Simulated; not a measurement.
# NaNiO2: which magnetic order is lowest, part 2 of 2

Wanted: the moments of NaNiO2 and the energy of each order that was tried.

Plane-wave spin-polarised DFT; first run at LDA with U = 4.8 eV on Ni d; each input names its own settings.

So far, largest site moment (μB): step 2 (run 1 (ferro ++)) 0.987; step 3 (order 2, typed as antiferro q=(1/2,1/2,0) +−+−) 0.955.

## Step 4: Run 3 (antiferro q=(0,0,1/2) +−+−)

Level of this step: LDA with U = 4.8 eV on Ni d; plane-wave spin-polarised DFT, collinear, default PAW files, self-consistent single point.

A self-consistent run from these starting moments shows which magnetic state they lead to.

The shells start from the occupation matrices of the lowest run so far, in the hope that the orders share one orbital state.

The cell is doubled to 16 atoms to hold this order.

This run holds the same structure in another cell (a 5.927 → 2.964 Å, b 3.040 → 2.971 Å, c 10.697 → 21.394 Å, α 92.2 → 91.1°, γ 59.3 → 118.4°).

The input, input.yaml:

```yaml
crystal:
  lattice:
    - [2.9636155861, 0.0, 0.0]
    - [-1.4112510432, 2.6142268846, 0.0]
    - [-0.43113588, -0.7166368614, 21.37809416]
  atoms:
    - { symbol: Na, position: [0.663589, 0.337793, 0.125015] }
    - { symbol: Na, position: [0.663589, 0.337793, 0.625015] }
    - { symbol: Na, position: [0.336411, 0.662207, 0.374985] }
    - { symbol: Na, position: [0.336411, 0.662207, 0.874985] }
    - { symbol: Ni, position: [0.0, 0.0, 0.25], spin: 2.0 }
    - { symbol: Ni, position: [0.0, 0.0, 0.75], spin: -2.0 }
    - { symbol: Ni, position: [0.0, 0.0, 0.0], spin: 2.0 }
    - { symbol: Ni, position: [0.0, 0.0, 0.5], spin: -2.0 }
    - { symbol: O, position: [0.344739, 0.70146, 0.201119] }
    - { symbol: O, position: [0.344739, 0.70146, 0.701119] }
    - { symbol: O, position: [0.655261, 0.29854, 0.298881] }
    - { symbol: O, position: [0.655261, 0.29854, 0.798881] }
    - { symbol: O, position: [0.700711, 0.345167, 0.4511455] }
    - { symbol: O, position: [0.700711, 0.345167, 0.9511455] }
    - { symbol: O, position: [0.299289, 0.654833, 0.0488545] }
    - { symbol: O, position: [0.299289, 0.654833, 0.5488545] }
magnetization:
  spin_polarized: true
kpoints:
  mp_grid: { grid: [10, 10, 2] }
hamiltonian:
  xc: lda
  hubbard:
    occupation_matrices:
      a2_more:
        matrix:
          - [0.9965, -0.0018, -0.0013, 0.0001, 0.0017]
          - [-0.0018, 0.7796, 0.0127, -0.0093, 0.1381]
          - [-0.0013, 0.0127, 0.9868, 0.0087, -0.0078]
          - [0.0001, -0.0093, 0.0087, 0.9878, 0.006]
          - [0.0017, 0.1381, -0.0078, 0.006, 0.9083]
      a2_less:
        matrix:
          - [0.9936, -0.0004, 0.0226, -0.0193, 0.0017]
          - [-0.0004, 0.6054, -0.012, 0.0146, 0.2752]
          - [0.0226, -0.012, 0.5917, 0.3491, -0.0095]
          - [-0.0193, 0.0146, 0.3491, 0.6939, 0.0055]
          - [0.0017, 0.2752, -0.0095, 0.0055, 0.8005]
      a3_more:
        matrix:
          - [0.9964, -0.0002, -0.0021, -0.0014, 0.0009]
          - [-0.0002, 0.9294, 0.0914, 0.0522, -0.0498]
          - [-0.0021, 0.0914, 0.8408, -0.0937, 0.0662]
          - [-0.0014, 0.0522, -0.0937, 0.9393, 0.0374]
          - [0.0009, -0.0498, 0.0662, 0.0374, 0.9583]
      a3_less:
        matrix:
          - [0.9936, 0.0194, 0.0101, 0.0087, 0.0166]
          - [0.0194, 0.6055, -0.0114, -0.0463, -0.3283]
          - [0.0101, -0.0114, 0.5888, -0.2983, -0.0191]
          - [0.0087, -0.0463, -0.2983, 0.7733, -0.0457]
          - [0.0166, -0.3283, -0.0191, -0.0457, 0.7189]
    sites:
      - { site: 4, l: d, u_eff: 4.8, starting_ns: [{ spin: up, occupation_matrix: a2_more }, { spin: down, occupation_matrix: a2_less }] }
      - { site: 5, l: d, u_eff: 4.8, starting_ns: [{ spin: up, occupation_matrix: a2_less }, { spin: down, occupation_matrix: a2_more }] }
      - { site: 6, l: d, u_eff: 4.8, starting_ns: [{ spin: up, occupation_matrix: a3_more }, { spin: down, occupation_matrix: a3_less }] }
      - { site: 7, l: d, u_eff: 4.8, starting_ns: [{ spin: up, occupation_matrix: a3_less }, { spin: down, occupation_matrix: a3_more }] }
    projectors: ortho-atomic
scf:
  occupations: { method: fermi_dirac, width: 0.1 }
  lower_state_search: "off"
checkpoint:
  write: ground.run
  compress: false
  write_wavefunctions: false
  write_every: 100000
```

On the command line:

```console
dft run input.yaml --threads 4 --pin off --max-ram 8192MiB --backend cpu --events-out ev --progress --plain --runs-dir out
```

Numbers of over 12 decimals in the logs are rounded to 6 here.

Log:

```text
[...]
Crystal: 16 atoms, lattice volume = 165.628 Å³
Basis set: ecut = 420 eV, 3185 PW (Γ)
Bands: 99, of which v1, the nominal top of the filled ones, is band 78 counted from 1 (77 counted from 0)
Symmetry: 1 space group operations
[...]
k-points: 104 of 200 (time reversal used)
[...]
Starting moments: Σ|m| = 8 μB on 4 of 16 sites
[...]
Free energy (F): -33391.951684 eV
[...]
Internal energy: -33391.845365 eV  (E = F + TS)
E sigma→0 (E₀):  -33391.898524 eV
Entropy (-TS):   -0.106319 eV (-6.645 meV/atom)
Fermi energy:    8.315737 eV
[...]
--- Specified on-site occupations, and those of the state reported ---
  electrons in the specified blocks: 33.3768 specified, 33.3779 found
[...]
Occupation matrices written to <dir>
[key lines of the parts left out:]
SCF converged after 23 iterations
Magnetization: 0.0000 μB (78.0000 up, 78.0000 down)
```

Wall time 86 s (4 threads of Arm Neoverse V2, shared host); peak memory 2.3 GiB.

Site moment by atom:

```csv
atom,site moment (μB)
Na1,0.004
Na2,-0.004
Na3,0.000
Na4,0.000
Ni5,0.969
Ni6,-0.969
Ni7,0.980
Ni8,-0.980
O9,-0.008
O10,0.008
O11,-0.004
O12,0.004
O13,0.009
O14,-0.009
O15,-0.013
O16,0.013
```

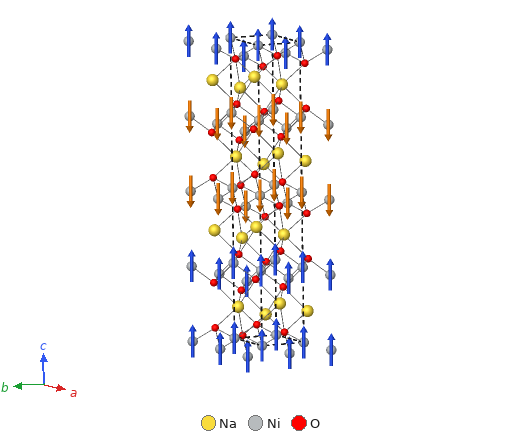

Site moment as arrows, the longest 0.980 μB. Up and down stand for the sign. Arrows give size and sign along the axis of quantisation, drawn up and down the page. The two directions have two colours. Bonds to atoms that aren't drawn are left out. 2×2×1 cells are drawn. Some periodic images of atoms are drawn too.

The run ends antiferromagnetic, with moments up to 0.980 μB, 0.464 meV an atom above the first run in free energy.

## Step 5: Run 4 (antiferro q=(1/2,1/2,1/2) +−+−)

A self-consistent run from these starting moments shows which magnetic state they lead to.

To compare like with like, the orbital state of the lowest run so far is carried over.

This order needs a doubled cell of 16 atoms.

This run holds the same structure in another cell (a 2.964 → 5.927 Å, b 2.971 → 3.040 Å, c 21.394 → 11.042 Å, α 91.1 → 84.3°, β 91.2 → 75.6°, γ 118.4 → 59.3°).

input.yaml, the sections that differ from step 4:

```yaml
crystal:
  lattice:
    - [5.9272311722, 0.0, 0.0]
    - [1.5523645429, 2.6142268846, 0.0]
    - [2.7480476461, -0.3583184307, 10.68904708]
  atoms:
    - { symbol: Na, position: [0.037883, 0.337793, 0.25003] }
    - { symbol: Na, position: [0.537883, 0.337793, 0.25003] }
    - { symbol: Na, position: [0.462117, 0.662207, 0.74997] }
    - { symbol: Na, position: [0.962117, 0.662207, 0.74997] }
    - { symbol: Ni, position: [0.75, 0.0, 0.5], spin: 2.0 }
    - { symbol: Ni, position: [0.25, 0.0, 0.5], spin: -2.0 }
    - { symbol: Ni, position: [0.0, 0.0, 0.0], spin: 2.0 }
    - { symbol: Ni, position: [0.5, 0.0, 0.0], spin: -2.0 }
    - { symbol: O, position: [0.6205205, 0.70146, 0.402238] }
    - { symbol: O, position: [0.1205205, 0.70146, 0.402238] }
    - { symbol: O, position: [0.8794795, 0.29854, 0.597762] }
    - { symbol: O, position: [0.3794795, 0.29854, 0.597762] }
    - { symbol: O, position: [0.7266265, 0.345167, 0.902291] }
    - { symbol: O, position: [0.2266265, 0.345167, 0.902291] }
    - { symbol: O, position: [0.7733735, 0.654833, 0.097709] }
    - { symbol: O, position: [0.2733735, 0.654833, 0.097709] }
kpoints:
  mp_grid: { grid: [6, 10, 3] }
# magnetization, hamiltonian, scf, checkpoint: as in step 4
```

Log:

```text
[...]
Crystal: 16 atoms, lattice volume = 165.628 Å³
Basis set: ecut = 420 eV, 3215 PW (Γ)
Bands: 99, of which v1, the nominal top of the filled ones, is band 78 counted from 1 (77 counted from 0)
Symmetry: 1 space group operations
[...]
k-points: 92 of 180 (time reversal used)
[...]
Starting moments: Σ|m| = 8 μB on 4 of 16 sites
[...]
Free energy (F): -33391.924133 eV
[...]
Internal energy: -33391.827796 eV  (E = F + TS)
E sigma→0 (E₀):  -33391.875965 eV
Entropy (-TS):   -0.096336 eV (-6.021 meV/atom)
Fermi energy:    8.338736 eV
[...]
--- Specified on-site occupations, and those of the state reported ---
  electrons in the specified blocks: 33.3768 specified, 33.3802 found
[...]
Occupation matrices written to <dir>
[key lines of the parts left out:]
SCF converged after 24 iterations
Magnetization: 0.0000 μB (78.0000 up, 78.0000 down)
```

It took 71 s on 4 threads; peak memory 2.1 GiB; 4.7 min of CPU time.

The run ends antiferromagnetic, with moments up to 0.951 μB, 2.19 meV an atom above the first run in free energy.

## Step 6: Run 5 (antiferro +−)

The shells start from the occupation matrices of the lowest run so far, in the hope that the orders share one orbital state.

The input, input.yaml:

```yaml
crystal:
  lattice:
    - [2.9636155861, 0.0, 0.0]
    - [-1.4112510432, 2.6142268846, 0.0]
    - [-0.21556794, -0.3583184307, 10.68904708]
  atoms:
    - { symbol: Na, position: [0.663589, 0.337793, 0.25003] }
    - { symbol: Na, position: [0.336411, 0.662207, 0.74997] }
    - { symbol: Ni, position: [0.0, 0.0, 0.5], spin: 2.0 }
    - { symbol: Ni, position: [0.0, 0.0, 0.0], spin: -2.0 }
    - { symbol: O, position: [0.344739, 0.70146, 0.402238] }
    - { symbol: O, position: [0.655261, 0.29854, 0.597762] }
    - { symbol: O, position: [0.700711, 0.345167, 0.902291] }
    - { symbol: O, position: [0.299289, 0.654833, 0.097709] }
magnetization:
  spin_polarized: true
kpoints:
  mp_grid: { grid: [10, 10, 4] }
hamiltonian:
  xc: lda
  hubbard:
    occupation_matrices:
      a2_more:
        matrix:
          - [0.9965, -0.0018, -0.0013, 0.0001, 0.0017]
          - [-0.0018, 0.7796, 0.0127, -0.0093, 0.1381]
          - [-0.0013, 0.0127, 0.9868, 0.0087, -0.0078]
          - [0.0001, -0.0093, 0.0087, 0.9878, 0.006]
          - [0.0017, 0.1381, -0.0078, 0.006, 0.9083]
      a2_less:
        matrix:
          - [0.9936, -0.0004, 0.0226, -0.0193, 0.0017]
          - [-0.0004, 0.6054, -0.012, 0.0146, 0.2752]
          - [0.0226, -0.012, 0.5917, 0.3491, -0.0095]
          - [-0.0193, 0.0146, 0.3491, 0.6939, 0.0055]
          - [0.0017, 0.2752, -0.0095, 0.0055, 0.8005]
      a3_more:
        matrix:
          - [0.9964, -0.0002, -0.0021, -0.0014, 0.0009]
          - [-0.0002, 0.9294, 0.0914, 0.0522, -0.0498]
          - [-0.0021, 0.0914, 0.8408, -0.0937, 0.0662]
          - [-0.0014, 0.0522, -0.0937, 0.9393, 0.0374]
          - [0.0009, -0.0498, 0.0662, 0.0374, 0.9583]
      a3_less:
        matrix:
          - [0.9936, 0.0194, 0.0101, 0.0087, 0.0166]
          - [0.0194, 0.6055, -0.0114, -0.0463, -0.3283]
          - [0.0101, -0.0114, 0.5888, -0.2983, -0.0191]
          - [0.0087, -0.0463, -0.2983, 0.7733, -0.0457]
          - [0.0166, -0.3283, -0.0191, -0.0457, 0.7189]
    sites:
      - { site: 2, l: d, u_eff: 4.8, starting_ns: [{ spin: up, occupation_matrix: a2_more }, { spin: down, occupation_matrix: a2_less }] }
      - { site: 3, l: d, u_eff: 4.8, starting_ns: [{ spin: up, occupation_matrix: a3_less }, { spin: down, occupation_matrix: a3_more }] }
    projectors: ortho-atomic
scf:
  occupations: { method: fermi_dirac, width: 0.1 }
  lower_state_search: "off"
checkpoint:
  write: ground.run
  compress: false
  write_wavefunctions: false
  write_every: 100000
```

Log:

```text
[...]
Crystal: 8 atoms, lattice volume = 82.814 Å³
Basis set: ecut = 420 eV, 1589 PW (Γ)
Bands: 50, of which v1, the nominal top of the filled ones, is band 39 counted from 1 (38 counted from 0)
Symmetry: 2 space group operations
[...]
k-points: 204 of 400
[...]
Starting moments: Σ|m| = 4 μB on 2 of 8 sites
[...]
Free energy (F): -16695.972307 eV
[...]
Internal energy: -16695.921130 eV  (E = F + TS)
E sigma→0 (E₀):  -16695.946718 eV
Entropy (-TS):   -0.051178 eV (-6.397 meV/atom)
Fermi energy:    8.320154 eV
[...]
--- Specified on-site occupations, and those of the state reported ---
  electrons in the specified blocks: 16.6884 specified, 16.6894 found
[...]
Occupation matrices written to <dir>
[key lines of the parts left out:]
SCF converged after 22 iterations
Magnetization: -0.0007 μB (38.9997 up, 39.0003 down)
```

The job ended after 34 s (4 threads; peak memory 1.4 GiB; 2.2 min of CPU time).

The run ends antiferromagnetic, with moments up to 0.972 μB, 0.906 meV an atom above the first run in free energy.

## Step 7: Order 6, typed as antiferro q=(0,1/2,0) +−−+

The shells start from the occupation matrices of the lowest run so far, in the hope that the orders share one orbital state.

The cell is doubled to 16 atoms to hold this order.

input.yaml, as its differences from that of step 6:

```diff
@@ -3,13 +3,21 @@
     - [2.9636155861, 0.0, 0.0]
-    - [-1.4112510432, 2.6142268846, 0.0]
+    - [-2.8225020864, 5.2284537692, 0.0]
     - [-0.21556794, -0.3583184307, 10.68904708]
   atoms:
-    - { symbol: Na, position: [0.663589, 0.337793, 0.25003] }
-    - { symbol: Na, position: [0.336411, 0.662207, 0.74997] }
+    - { symbol: Na, position: [0.663589, 0.1688965, 0.25003] }
+    - { symbol: Na, position: [0.663589, 0.6688965, 0.25003] }
+    - { symbol: Na, position: [0.336411, 0.3311035, 0.74997] }
+    - { symbol: Na, position: [0.336411, 0.8311035, 0.74997] }
     - { symbol: Ni, position: [0.0, 0.0, 0.5], spin: 2.0 }
+    - { symbol: Ni, position: [0.0, 0.5, 0.5], spin: -2.0 }
     - { symbol: Ni, position: [0.0, 0.0, 0.0], spin: -2.0 }
-    - { symbol: O, position: [0.344739, 0.70146, 0.402238] }
-    - { symbol: O, position: [0.655261, 0.29854, 0.597762] }
-    - { symbol: O, position: [0.700711, 0.345167, 0.902291] }
-    - { symbol: O, position: [0.299289, 0.654833, 0.097709] }
+    - { symbol: Ni, position: [0.0, 0.5, 0.0], spin: 2.0 }
+    - { symbol: O, position: [0.344739, 0.35073, 0.402238] }
+    - { symbol: O, position: [0.344739, 0.85073, 0.402238] }
+    - { symbol: O, position: [0.655261, 0.14927, 0.597762] }
+    - { symbol: O, position: [0.655261, 0.64927, 0.597762] }
+    - { symbol: O, position: [0.700711, 0.1725835, 0.902291] }
+    - { symbol: O, position: [0.700711, 0.6725835, 0.902291] }
+    - { symbol: O, position: [0.299289, 0.3274165, 0.097709] }
+    - { symbol: O, position: [0.299289, 0.8274165, 0.097709] }
 magnetization:
@@ -17,3 +25,3 @@
 kpoints:
-  mp_grid: { grid: [10, 10, 4] }
+  mp_grid: { grid: [10, 5, 4] }
 hamiltonian:
@@ -51,4 +59,6 @@
     sites:
-      - { site: 2, l: d, u_eff: 4.8, starting_ns: [{ spin: up, occupation_matrix: a2_more }, { spin: down, occupation_matrix: a2_less }] }
-      - { site: 3, l: d, u_eff: 4.8, starting_ns: [{ spin: up, occupation_matrix: a3_less }, { spin: down, occupation_matrix: a3_more }] }
+      - { site: 4, l: d, u_eff: 4.8, starting_ns: [{ spin: up, occupation_matrix: a2_more }, { spin: down, occupation_matrix: a2_less }] }
+      - { site: 5, l: d, u_eff: 4.8, starting_ns: [{ spin: up, occupation_matrix: a2_less }, { spin: down, occupation_matrix: a2_more }] }
+      - { site: 6, l: d, u_eff: 4.8, starting_ns: [{ spin: up, occupation_matrix: a3_less }, { spin: down, occupation_matrix: a3_more }] }
+      - { site: 7, l: d, u_eff: 4.8, starting_ns: [{ spin: up, occupation_matrix: a3_more }, { spin: down, occupation_matrix: a3_less }] }
     projectors: ortho-atomic
```

Log:

```text
[...]
Crystal: 16 atoms, lattice volume = 165.628 Å³
Basis set: ecut = 420 eV, 3213 PW (Γ)
Bands: 99, of which v1, the nominal top of the filled ones, is band 78 counted from 1 (77 counted from 0)
Symmetry: 2 space group operations
[...]
k-points: 102 of 200
[...]
Starting moments: Σ|m| = 8 μB on 4 of 16 sites
[...]
Free energy (F): -33391.925404 eV
[...]
Internal energy: -33391.825291 eV  (E = F + TS)
E sigma→0 (E₀):  -33391.875347 eV
Entropy (-TS):   -0.100114 eV (-6.257 meV/atom)
Fermi energy:    8.321061 eV
[...]
--- Specified on-site occupations, and those of the state reported ---
  electrons in the specified blocks: 33.3768 specified, 33.3738 found
[...]
Occupation matrices written to <dir>
[key lines of the parts left out:]
SCF converged after 22 iterations
Magnetization: 0.0000 μB (78.0000 up, 78.0000 down)
```

It took 45 s on 4 threads; peak memory 2.4 GiB.

The run ends antiferromagnetic, with moments up to 0.979 μB, 2.11 meV an atom above the first run in free energy.

## Step 8: The states side by side

Lowest of the starts tried; no proof of the ground state. Ranking, by row:

```csv
typed order,final state,order kept,energy over the lowest (meV an atom),energy (meV a magnetic atom),largest moment (μB),net moment (μB a cell),atoms
ferro ++,ferromagnetic,yes,0,0,0.987,2,8
"antiferro q=(0,0,1/2) +-+-",antiferromagnetic,yes,0.464,1.856,0.98,0,16
antiferro +-,antiferromagnetic,yes,0.906,3.624,0.972,-0.001,8
"antiferro q=(1/2,1/2,0) +-+-",antiferromagnetic,yes,1.997,7.988,0.955,0,16
"antiferro q=(0,1/2,0) +--+",antiferromagnetic,yes,2.107,8.426,0.979,0,16
"antiferro q=(1/2,1/2,1/2) +-+-",antiferromagnetic,yes,2.186,8.744,0.951,0,16
```

## Step 9: Summary of results

```
lowest state found                : ferromagnetic (typed ferro ++)
largest site moment in that state : 0.987 μB
net moment a cell in that state   : 2 μB
next state                        : antiferromagnetic, 1.86 meV a magnetic atom higher
```

What this shows: Of the runs that finished, the ferromagnetic state from the start «ferro ++» lies lowest, with moments up to 0.987 μB, 1.9 meV a magnetic atom below the next, an antiferromagnetic state. The two lowest states lie so close that the mesh, the functional or spin–orbit coupling could swap them. The moments on Ni change by no more than 4 % between the orders, so they keep their size. These are free energies at a smearing of 0.1 eV; extrapolated to zero width the step to the next state is 1.39 meV a magnetic atom.

Caveats: The k meshes of the cells are not all equivalent, which blurs small differences. Only free energies at a smearing of 0.1 eV are compared; with states at the Fermi level the differences shift at zero width. Only 6 distinct collinear end states were compared; further patterns, canted and longer-period orders are not in the ranking. The cell is a computed entry of a database, at its computed volume; whether it is the phase that this substance takes at low temperature was not checked, so the results belong to this structure alone. This state has no gap, for one spin at least. Whether the real crystal is a metal was not checked: correlation or a distortion that this level or cell lacks can open a gap in such compounds, and a U can create order in a metal.

[Logs and program files are shortened in this print: banners, set-up blocks, solver, clock and traceback lines can be left out without a mark of their own.]

[Logs are printed without paths, hosts, clocks, repeated set-up lines and the standing remarks that a program may print on its own settings, such as how far it seeks lower states.]

[Hosts, paths, dates, database ids (printed as entryN), source tags and the programs' standing remarks are cut or masked in the printed files.]

[Where a cell is said to come from a database of computed structures, the database is the Materials Project.]
